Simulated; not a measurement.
# The band structure of MoS₂

MoS₂ in the trigonal space group R3m; a = 3.143 Å and c = 18.846 Å. These bands were computed with RPBE (a plane-wave cutoff of 420 eV and 12 × 12 × 12 k-points). Dots are the computed points. Zero is the top of the valence band.

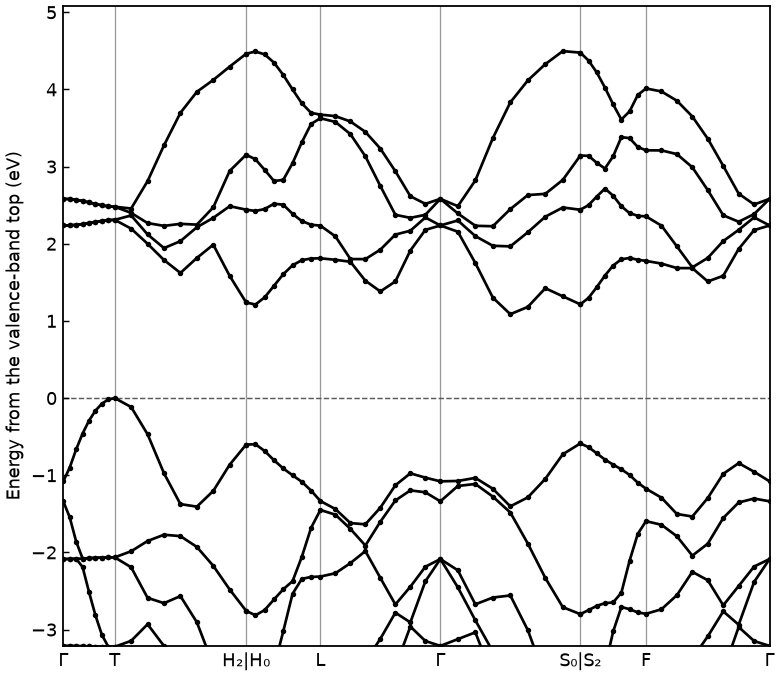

**Where on the path does the valence band peak?** At T.

**Where is the bottom of the conduction band?** Between Γ and S₀ (about 50 % of the way from Γ).

**Is the gap on this path direct, and how large is it?** Indirect, 1.09 eV; the smallest vertical gap is 1.80 eV.

RPBE as a rule gives too small a gap, so the measured one is probably larger. The run leaves out spin–orbit coupling, which splits some of these bands by up to a few tenths of an eV.

Measured cost of the runs behind these results (RPBE, MoS2, 3 atoms, k-mesh 12×12×12, cutoff 420 eV), all on 2 threads of Intel Xeon Platinum 8375C at 2.90GHz (Ice Lake), shared host:

| run | dense mesh | wall time |
| --- | --- | --- |
| SCF | – | 8.2 s |
| SCF, dense-mesh levels and bands, from a saved state | 18×18×18 | 22 s |
